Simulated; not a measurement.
System: zincblende InP, space group F-43m, 2 atoms in the primitive cell, in a cell relaxed beforehand; cubic a = 5.907 Å. Here all lengths are changed by ±0.5 %, and the atoms are carried along without relaxing. Method: r2SCAN, all-electron LAPW, no spin polarisation, no spin-orbit coupling, 6×6×6 k mesh, fixed occupations.

Unstrained, the conduction levels that are followed lie 1.03 eV (Γ), 1.80 eV (L) and 2.04 eV (X) above the valence top at Γ.

Q: How will the band edges respond?

A: For each 1 % of strain: −175 meV at Γ, −81 meV at L and +46 meV at X. Over dlnV = 3 % that gives deformation potentials of −5.8 eV at Γ, −2.7 eV at L and +1.5 eV at X, against the valence top.

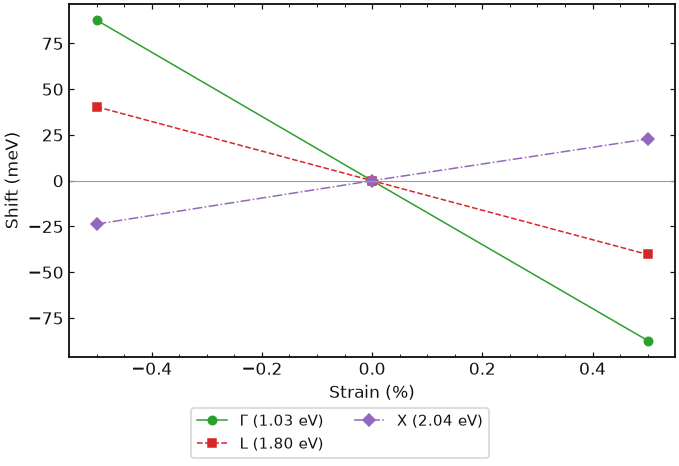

Shifts of the lowest conduction level at the points named, against the centre of the valence top at Γ (unstrained energies in the legend).

Spin-orbit coupling is left out, which matters for In. LDA, GGA and most meta-GGA functionals understate gaps.

Run times: 3 timed runs behind this (inputs of 2 atoms) needed 17 s of wall time each, on one thread of Arm Neoverse V1. Launch command: `dft run input.yaml --threads 1 --pin off --max-ram 3072MiB --backend cpu --events-out ev --progress --plain --runs-dir out`. The hosts were shared, and the program was a development build.
